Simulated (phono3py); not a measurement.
# Lattice thermal conductivity of GaP from first principles

GaP, cubic, space group F4̄3m (No. 216), a = 5.451 Å. r²SCAN force constants from the unnamed code, conductivity by phono3py; third-order terms from a 3 × 3 × 3 supercell, between atoms up to 4.7 Å apart, 19 × 19 × 19 phonon wavevectors.

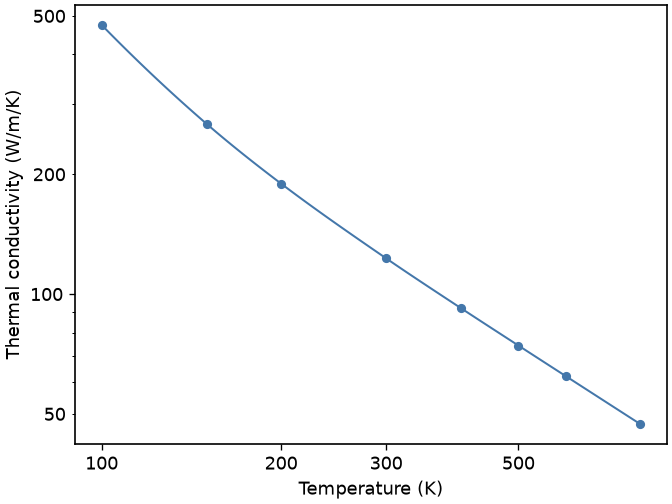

At 300 K the lattice conducts 120 W/m/K. From 300 K up the conductivity falls as T to the power −0.98, close to the 1/T that scattering between three phonons gives. Three-phonon scattering and scattering by natural isotopes are included in the relaxation-time approximation, which counts normal processes as resistive and so tends to lie low. Four-phonon processes, which would lower the values, aren't included, nor are surfaces and defects, which limit real samples at low temperature.

Unless a measurement is named, the values are calculated.

The run (phono3py, three-phonon scattering from given force constants, r2SCAN, GaP, 2 atoms in the unit cell, supercell 6×6×6, third-order supercell 3×3×3, dense mesh 19×19×19) took 25 s on 8 threads of Arm Neoverse V1, shared host. The earlier runs whose files it reads are not counted.
